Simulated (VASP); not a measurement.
# Lattice of TePb (Altaite) across functionals and dispersion corrections, part 3 of 3

How close do the usual functionals, with and without dispersion, come to the cell of TePb (Altaite)? LASPH is on for some levels and off for others; the table marks which. The start is a cell from a database of measured crystal structures.

VASP 6.6.1, plane waves and PAW; the level of theory is named at each step.

So far. Step 3 (Relaxation with LDA): It ends at 32.57 Å³/atom, -3.1 % from the start, with -0.01 GPa left. The conventional cell has a = 6.387 Å. Step 4 (Relaxation with r2SCAN): It ends at 34.86 Å³/atom, +3.7 % from the start, with 0.01 GPa left. The conventional cell has a = 6.534 Å.

### 5. Relaxation with PBE + D3(BJ)

This step: PBE with D3(BJ); plane waves and PAW (Te, Pb_d) (VASP 6.6.1).

A dispersion term adds the long-range attraction that semilocal functionals lack. D3 with Becke-Johnson damping keeps a finite attraction at short range.

INCAR

```
SYSTEM = TePb
PREC = Accurate
ENCUT = 520
EDIFF = 1E-06
NELM = 100
ISMEAR = -1
SIGMA = 0.05
LREAL = .FALSE.
ALGO = Normal
GGA = PE
IVDW = 12
NBANDS = 16
LORBIT = 11
LWAVE = .FALSE.
LCHARG = .FALSE.
KPAR = 2
IBRION = 2
NSW = 60
ISIF = 3
EDIFFG = -0.01
```

POSCAR

```
TePb
1.0
    0.0000000000      3.2270500000      3.2270500000
    3.2270500000      0.0000000000      3.2270500000
    3.2270500000      3.2270500000      0.0000000000
Te Pb
1 1
Direct
    0.5000000000      0.5000000000      0.5000000000
    0.0000000000      0.0000000000      0.0000000000
```

KPOINTS

```
Automatic mesh
0
Gamma
7 7 7
0 0 0
```

PAW data sets: Te and Pb_d (PBE family, release 64).

Run with:

```console
> mpirun -np 2 vasp_std
```

The program printed:

```text
[... set-up lines as in an earlier step ...]
 entering main loop
       N       E                     dE             d eps       ncg     rms          rms(c)
[... 12 cycles as in an earlier step ...]
   1 F= -.83069293E+01 E0= -.83069280E+01  d E =-.830693E+01
[...]
N       E                     dE             d eps       ncg     rms          rms(c)
DAV:   1    -0.751533192048E+01   -0.16139E-01   -0.30178E-01   808   0.892E+00    0.527E-01
DAV:   2    -0.750710981210E+01    0.82221E-02   -0.15802E-02   808   0.209E+00    0.196E-01
DAV:   3    -0.750562564420E+01    0.14842E-02   -0.60832E-03   824   0.118E+00    0.403E-02
DAV:   4    -0.750562706551E+01   -0.14213E-05   -0.10461E-04   728   0.999E-02    0.299E-02
DAV:   5    -0.750562202776E+01    0.50378E-05   -0.25416E-05   800   0.461E-02    0.867E-03
DAV:   6    -0.750562140962E+01    0.61813E-06   -0.20231E-06   568   0.219E-02
   2 F= -.83072110E+01 E0= -.83072098E+01  d E =-.281645E-03
 trial-energy change:   -0.000282  1 .order   -0.000264   -0.000751    0.000224
 step:   0.7887(harm=  0.7703)  dis= 0.00000  next Energy=    -8.307234 (dE=-0.305E-03)
[...]
N       E                     dE             d eps       ncg     rms          rms(c)
DAV:   1    -0.750478562798E+01    0.83640E-03   -0.13353E-02   808   0.186E+00    0.112E-01
DAV:   2    -0.750441345251E+01    0.37218E-03   -0.71041E-04   808   0.446E-01    0.413E-02
DAV:   3    -0.750434894236E+01    0.64510E-04   -0.26898E-04   824   0.249E-01    0.844E-03
DAV:   4    -0.750435048605E+01   -0.15437E-05   -0.46177E-06   696   0.207E-02    0.627E-03
DAV:   5    -0.750435224566E+01   -0.17596E-05   -0.87973E-07   432   0.968E-03    0.113E-03
DAV:   6    -0.750435235621E+01   -0.11055E-06   -0.34424E-07   344   0.100E-02
   3 F= -.83072362E+01 E0= -.83072350E+01  d E =-.306897E-03
[...]
reached required accuracy - stopping structural energy minimisation
```

Wall time 11 s (2 MPI ranks of Intel Xeon 6975P-C (Granite Rapids), shared host); peak memory 0.43 GiB; 19 s of CPU time.

Parts of OUTCAR (step 5):

```text
 Edisp (eV)   -0.80159

 Edisp (eV)   -0.80288

  Total      -0.00030    -0.00030    -0.00030     0.00000     0.00000     0.00000
  in kB      -0.00723    -0.00723    -0.00723     0.00000     0.00000     0.00000
  external pressure =       -0.01 kB  Pullay stress =        0.00 kB

 POSITION                                       TOTAL-FORCE (eV/Angst)
 -----------------------------------------------------------------------------------
      3.23331      3.23331      3.23331         0.000000      0.000000     -0.000000
      0.00000      0.00000      0.00000        -0.000000      0.000000      0.000000
 -----------------------------------------------------------------------------------
    total drift:                               -0.000000      0.000000      0.000000

  FREE ENERGIE OF THE ION-ELECTRON SYSTEM (eV)
  ---------------------------------------------------
  free  energy   TOTEN  =        -8.3072362019 eV

  energy  without entropy=       -8.3072337906  energy(sigma->0) =       -8.30723500

[... 2 parts as in an earlier step ...]

[... 2 further parts left out ...]
[key lines of the parts left out:]
E-fermi :   6.0068
```

The steps of the relaxation:

| step | energy less that of the first step (eV) | largest force (eV/Å) | pressure (GPa) | volume (Å³) |
| --- | --- | --- | --- | --- |
| 1 | 0.0000 | 0.0000 | 0.24 | 67.21 |
| 2 | -0.0003 | 0.0000 | -0.07 | 67.71 |
| 3 | -0.0003 | 0.0000 | 0.00 | 67.60 |

| conventional cell, symmetrised | before | after | change |
| --- | --- | --- | --- |
| a (Å) | 6.454 | 6.467 | +0.2 % |
| b (Å) | 6.454 | 6.467 | +0.2 % |
| c (Å) | 6.454 | 6.467 | +0.2 % |
| volume (Å³/atom) | 33.61 | 33.80 | +0.6 % |

The relaxed structure:

```cif
data_structure
_symmetry_space_group_name_H-M 'P 1'
_symmetry_Int_Tables_number 1
_cell_length_a 4.5726
_cell_length_b 4.5726
_cell_length_c 4.5726
_cell_angle_alpha 60.000
_cell_angle_beta 60.000
_cell_angle_gamma 60.000
_cell_volume 67.60
loop_
_atom_site_label
_atom_site_type_symbol
_atom_site_fract_x
_atom_site_fract_y
_atom_site_fract_z
_atom_site_occupancy
Te1 Te 0.50000 0.50000 0.50000 1
Pb2 Pb 0.00000 0.00000 0.00000 1
```

It ends at 33.80 Å³/atom, +0.6 % from the start, with 0.00 GPa left. The conventional cell has a = 6.467 Å. Against plain PBE, the dispersion term moves a by -1.5 %.

### 6. The cells as a table

This step: relaxed cells at several levels; plane waves and PAW (VASP 6.6.1).

Derived from the runs above.

Lengths are those of the conventional cell; cost is the wall time of each run, as given at its step, times its ranks, without the set-up around it; LASPH differs between rows, which moves results and costs too. Results by level, by row:

| level | volume (Å³/atom) | change from the start (%) | a (Å) | cost (core minutes) | LASPH |
| --- | --- | --- | --- | --- | --- |
| PBE | 35.39 | 5.3 | 6.566 | 0.387 | off |
| LDA | 32.57 | -3.1 | 6.387 | 0.36 | off |
| r2SCAN | 34.86 | 3.7 | 6.534 | 1.77 | on |
| PBE + D3(BJ) | 33.8 | 0.6 | 6.467 | 0.373 | off |

### 7. Results

```yaml
volume_pbe: 35.39 Å³/atom
volume_lda: 32.57 Å³/atom
volume_r2scan: 34.86 Å³/atom
volume_pbe_d3_bj: 33.80 Å³/atom
```

In words: For TePb (Altaite) the levels give volumes between 32.57 Å³/atom (LDA) and 35.39 Å³/atom (PBE), a spread of 8.7 %, while the cost of the finished runs spans a factor of 4.9. Within 1 % of experiment on every length: LDA and PBE + D3(BJ). The nearest, PBE + D3(BJ), is among the cheap ones. Thermal and zero-point expansion, often some tenths of a per cent in length, bear on this order: with the measured lengths lowered by an assumed 0.4 % the nearest becomes LDA. The costs hold the number of ionic steps as well as the price of the functional. Adding D3(BJ) to PBE changes the volume by -4.5 % (a by -1.5 %). Within 0.02 Å all end in space group Fm-3m; the runs can't lower the symmetry of the start. Spin-orbit coupling is left out. LASPH is on for some levels and off for others, so differences between them are not the functional's alone. Each is a single relaxation on the plane waves of the start cell, so larger changes of volume carry a basis-set error that was not tested here.

Comparison with the measured values:

```
              quantity  measured             PBE             LDA          r2SCAN    PBE + D3(BJ)
lattice constant a (Å)    6.4397  6.566 (+2.0 %)  6.387 (-0.8 %)  6.534 (+1.5 %)  6.467 (+0.4 %)
```

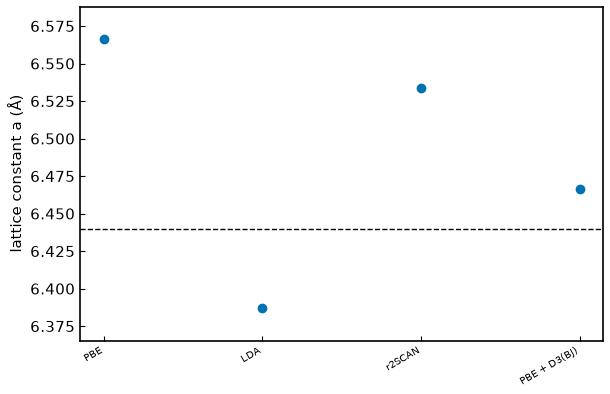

The lattice constant a by level; the dashed line is the measured value.

Measured values from arxiv:1709.02863 (2017).

Verdict: For the lattice constant a, of the levels listed nearest comes PBE + D3(BJ) (+0.4 %, good agreement) and farthest PBE (+2.0 %, a clear miss). The grades are ours: good and fair within 0.7 and 1.5 % for the lattice constant a. For lattice constants the calculation has a static lattice, without zero-point motion or thermal expansion (measured at up to 125 K).

[Lines on the potential files, build, host, timing and source positions are cut from VASP's logs without a mark.]

[Logs are printed without paths, hosts, clocks, repeated set-up lines and the standing remarks that a program may print on its own settings, such as how far it seeks lower states.]

[Hosts, paths, dates, database ids (printed as entryN), source tags and the programs' standing remarks are cut or masked in the printed files.]

[A measured line is paired with the nearest computed mode of its activity, which favours agreement.]

[In band tables of VASP the shares of atoms and orbitals are scaled to a sum of 1 inside the atoms' spheres.]
